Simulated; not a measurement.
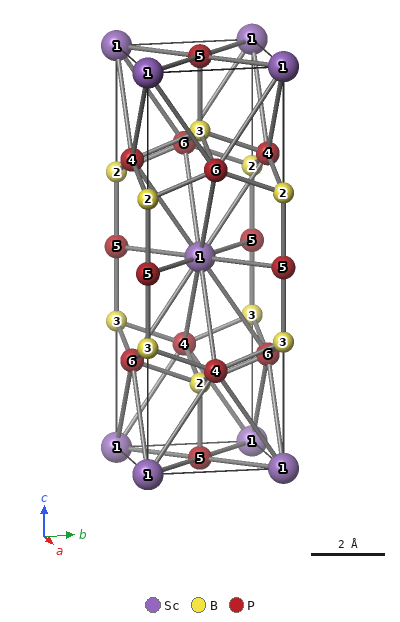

Figure 1. The structure (ball-and-stick view of the cell 2 times as large as that of the calculation, set on its symmetry axes, seen slightly off an axis; atoms are numbered from 1 in the order of the input).

**Run report: ScB₂P₃, single-point calculation**

System: ScB₂P₃ (6 atoms in the cell).
Method: DFT, revPBE, plane waves, PAW, no spin polarisation.

The structure was made by a generator, so it may or may not be a known phase. Figures and captions count atoms from 1; the log counts them from 0 in places.

### The program's output
```
basis.fft_grid_basis auto: the FFT boxes are laid along the combinations [[1, 0, 1], [0, 1, 1], [0, 0, 1]] of the cell's own vectors, 3.859, 3.859 and 6.307 Å long. The dense box has 27×27×45 points. Along the cell's own vectors, as sized, it would have 45×45×45, 2.78 times as many. Of the 16 symmetry operations that the crystal satisfies within crystal.symmetry.tolerance (time reversal apart; of a slab, those that keep its plane) the dense box along the cell's own vectors carries 16, and the one as laid loses 12 of those. basis.fft_grid_basis: typed keeps the cell's own vectors: state it where this run's energies or levels are differenced outside the engine with another run's, or held beside a run that keeps those vectors.
Engine: dft, x86_64-unknown-linux-gnu
Pseudopotentials: kind: paw
Pseudopotential: Sc, paw, valence charge 11, recommended cutoff 420 eV (normal), Sc.paw
Pseudopotential: B, paw, valence charge 3, recommended cutoff 420 eV (normal), B.paw
Pseudopotential: P, paw, valence charge 5, recommended cutoff 420 eV (normal), P.paw
Functional definition: revPBE
  parameter kappa = 1.245
  parameter beta = 0.06672455060314922
  exchange = pbe_x(kappa = kappa, mu = beta*pi^2/3)
  correlation = pbe_c(beta = beta)
Crystal: 6 atoms, lattice volume = 84.660 Å³
Basis set: ecut = 420 eV, 1655 PW (Γ), FFT grids on a1+a3, a2+a3, a3, exchange–correlation on 54×54×90 points (8 copies of the dense FFT grid, shifted against one another)
Bands: 22, of which v1, the nominal top of the filled ones, is band 16 counted from 1 (15 counted from 0)
Symmetry: 16 space group operations
Space group: I4/mmm (ITA 139), of the structure as read, at distance tolerance 4.4e-5 Å
k-points: 244 of 2744
Non-local potential: Sc, projectors of the file, l = 0: 3, l = 1: 2, l = 2: 3, l = 3: 1
Non-local potential: B, projectors of the file, l = 0: 2, l = 1: 2, l = 2: 1
Non-local potential: P, projectors of the file, l = 0: 2, l = 1: 2, l = 2: 2
PAW form: soft (Blöchl's): semilocal exchange-correlation on the pseudo side does not see the compensation charge
PAW frozen core: Sc, regenerated for the run's functional, and the local potential with it (the file was generated under x = pbe(κ = 0.804, μ = 0.2195149727645171), c = pbe(β = 0.06672455060314922))
PAW frozen core: B, regenerated for the run's functional, and the local potential with it (the file was generated under x = pbe(κ = 0.804, μ = 0.2195149727645171), c = pbe(β = 0.06672455060314922))
PAW frozen core: P, regenerated for the run's functional, and the local potential with it (the file was generated under x = pbe(κ = 0.804, μ = 0.2195149727645171), c = pbe(β = 0.06672455060314922))
PAW one-centre angular grid: Sc, 590 points (default); XC on 64 Gauss nodes
PAW one-centre angular grid: B, 110 points (default); XC on 64 Gauss nodes
PAW one-centre angular grid: P, 110 points (default); XC on 64 Gauss nodes
Initial density: superposition of atomic densities (neutral atoms: chi_scale 0, normalization atom), corrected by the library's trained network
Initial wavefunctions: pseudopotential atomic-orbital guess
Functional: x = revpbe(κ = 1.245, μ = 0.2195149727645171), c = pbe(β = 0.06672455060314922)
SCF iter   1: F=—  HF=-4725.636246 eV  |F-HF|=—  |Δ(HF+E_count)|=         —  Δρ=9.03e-3  dr2=1.95e-1  ethr=1.77e-3  ⟨swp⟩=6.5  Hψ=29536  notcnv=0
preconditioner: auto → Kerker (q_TF=auto, 2.320 Å⁻¹)  [metal: Δε(μ)=0.006 eV  Ē_g=7.673 eV  σ=0.100 eV  W_gap=0.04  n_scr=16 (ndim 8)  ℏωp=19.8 eV  f_vac=0.000  D(μ)=1.47/eV (n_scr^D=10)]
SCF iter   2: F=—  HF=-4725.607517 eV  |F-HF|=—  |Δ(HF+E_count)|=   2.87e-2  Δρ=3.62e-3  dr2=2.13e-2  ethr=6.10e-4  ⟨swp⟩=2.0  Hψ=8456  notcnv=0  defer=259
SCF iter   3: F=—  HF=-4725.605372 eV  |F-HF|=—  |Δ(HF+E_count)|=   2.15e-3  Δρ=1.99e-3  dr2=4.68e-3  ethr=6.67e-5  ⟨swp⟩=1.5  Hψ=5245  notcnv=0  defer=259
SCF iter   4: F=—  HF=-4725.605201 eV  |F-HF|=—  |Δ(HF+E_count)|=   1.71e-4  Δρ=3.87e-4  dr2=2.03e-4  ethr=1.46e-5  ⟨swp⟩=2.0  Hψ=9612  notcnv=0  defer=259
SCF iter   5: F=—  HF=-4725.605258 eV  |F-HF|=—  |Δ(HF+E_count)|=   5.71e-5  Δρ=1.19e-4  dr2=1.71e-5  ethr=6.34e-7  ⟨swp⟩=2.6  Hψ=7932  notcnv=0  defer=259
SCF iter   6: F=—  HF=-4725.605260 eV  |F-HF|=—  |Δ(HF+E_count)|=   2.08e-6  Δρ=2.85e-5  dr2=1.34e-6  ethr=5.35e-8  ⟨swp⟩=2.0  Hψ=8976  notcnv=0  defer=257
SCF iter   7: F=-4725.605260 eV  HF=-4725.605260 eV  |F-HF|=2.90e-9  |Δ(HF+E_count)|=   8.10e-8  Δρ=4.43e-6  dr2=1.88e-8  ethr=3.13e-10  ⟨swp⟩=8.2  Hψ=26108  notcnv=0
SCF 1 converged in 7 iterations: F = -4725.605260 eV  dr2 = 1.88e-8
  greatest PAW one-centre occupation: 0.998 electrons in one spin orbital (limit 2), on the Sc atom at site 0 (counted from 0), in its partial waves of l = 0
```

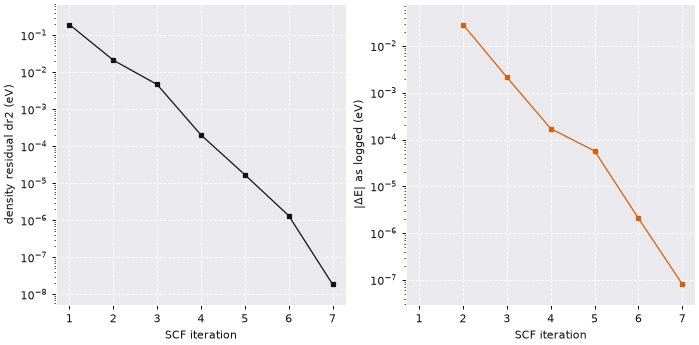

Figure 2. Convergence of the self-consistent field: density residual dr2 and size of the energy change against the SCF iteration. The residual falls at every step.

```
SCF converged after 7 iterations
Free energy (F): -4725.605260 eV
Harris-Foulkes:  -4725.605260 eV  (|F-HF|=2.90e-9)
Internal energy: -4725.596723 eV  (E = F + TS)
E sigma→0 (E₀):  -4725.600992 eV
Entropy (-TS):   -0.008537 eV (-1.423 meV/atom)
Fermi energy:    10.351669 eV
--- Per-component energies (eV) ---
  E_band       = -94.939979
  E_kinetic    = 570.237522
  E_local      = -1015.756094  (includes V_loc(G=0)·N_el)
  E_nonlocal   = 203.947018
  E_hartree    = 339.333322
  E_xc         = -355.589267
  E_vxc        = -390.710746  (∫ρ·V_xc dr)
  E_paw        = -2830.968992  (= ΣΔE_a)
  E_vpaw       = -141.323999  (= ΣTr[D̂ρ^β])
  E_aug_tail   = 0.000015  (compensation charges beyond the density's cutoff)
  E_ewald      = -1636.674292
  E_core_change = -0.125955  (= ΣΔE_core)
  E_smearing   = -0.008537  (= −TS)
  E_closure    = 0.000000  (closes the sum)
  Σ components = -4725.605260   (vs F -4725.605260, Δ=0.00e0)
--- Forces (eV/Å), atoms counted from 1 ---
  atom   1  Sc     0.00000000     0.00000000    -0.00000000
  atom   2  B     -0.00000000     0.00000000    -0.01340966
  atom   3  B     -0.00000000     0.00000000     0.01340966
  atom   4  P     -0.00000000    -0.00000000     0.00000000
  atom   5  P     -0.00000000     0.00000000    -0.00000000
  atom   6  P      0.00000000     0.00000000     0.00000000
  max |Σ_I F_I| component: 1.04e-17 eV/Å
--- Stress (GPa, compression-positive) ---
        1.852274       0.000000       0.000000
        0.000000       1.852274      -0.000000
        0.000000       0.000000       1.544713
  P = ⅓ Tr σ = 1.7498 GPa (17.498 kbar)
--- Band table (eV; the first three rows and the last of 244) ---
  k-point 0: bands = ["-40.5299", "-19.2555", "-18.9753", "-18.9753", "-5.4322", "-0.7745", "1.3308", "2.8189", "3.1255", "3.1255", "6.7362", "7.6369", "7.6369", "8.6681", "9.5640", "10.3190", "10.3190", "10.4022", "11.0181", "11.3436", "11.5287", "11.5287"]
  k-point 1: bands = ["-40.5296", "-19.2551", "-18.9775", "-18.9771", "-5.3423", "-0.7228", "1.2928", "1.7552", "3.0102", "4.3601", "7.0761", "7.1550", "7.2053", "9.1269", "9.5155", "9.6210", "10.3295", "10.5517", "11.1908", "11.4841", "11.5852", "11.6032"]
  k-point 2: bands = ["-40.5290", "-19.2541", "-18.9836", "-18.9822", "-5.0737", "-0.5885", "0.7287", "1.1289", "2.8862", "5.8972", "6.1592", "6.5617", "7.8325", "8.4081", "9.4787", "9.6965", "10.4494", "10.6240", "11.0388", "11.3590", "11.6550", "11.6954"]
  k-point 243: bands = ["-40.5299", "-19.2560", "-18.9753", "-18.9753", "-5.2812", "-1.8107", "2.7760", "3.0909", "3.0909", "4.3674", "4.9807", "6.7331", "8.4217", "8.4217", "9.3988", "9.3988", "9.7797", "10.2292", "11.0412", "11.0967", "11.0967", "11.6147"]
```

The run was set up as follows.

### The input
```yaml
crystal:
  lattice:
    - [-1.9292672054, 1.9292672054, 5.6863703141]
    - [1.9292672054, -1.9292672054, 5.6863703141]
    - [1.9292672054, 1.9292672054, -5.6863703141]
  atoms:
    - { symbol: Sc, position: [0.0, 0.0, 0.0] }
    - { symbol: B, position: [0.6856157612, 0.6856157612, 0.0] }
    - { symbol: B, position: [0.3143842388, 0.3143842388, 0.0] }
    - { symbol: P, position: [0.75, 0.25, 0.5] }
    - { symbol: P, position: [0.5, 0.5, 0.0] }
    - { symbol: P, position: [0.25, 0.75, 0.5] }
kpoints:
  mp_grid: { grid: [14, 14, 14] }
hamiltonian:
  xc: revpbe
scf:
  occupations: { method: gaussian, width: 0.1 }
output:
  forces: true
  eigenvalues: true
  stress: true
```

Launched with:
```bash
dft run input.yaml --threads 1 --pin off --max-ram 2560MiB --backend cpu --events-out ev --progress --plain --runs-dir out
```

### Summary

| quantity | value |
| --- | --- |
| outcome | converged |
| space group (tolerance 0.01 Å) | I4/mmm (139) |
| electrons treated | 32 |
| free energy | −4725.6053 eV |
| Fermi energy | 10.352 eV |
| gap on the k-point mesh | none (metallic) |
| pressure | 1.75 GPa |
| largest force (length of the vector) | 0.013 eV/Å |
| hardware | 1 thread of Intel Xeon @ 2.50GHz (Skylake/Cascade Lake), 189 GiB of memory available, shared host |
| wall time | 48 s |
| peak memory | 0.63 GiB |

Settings chosen away from the usual ones: hamiltonian.xc set to revpbe (from pbe); basis.ecutwfc removed.
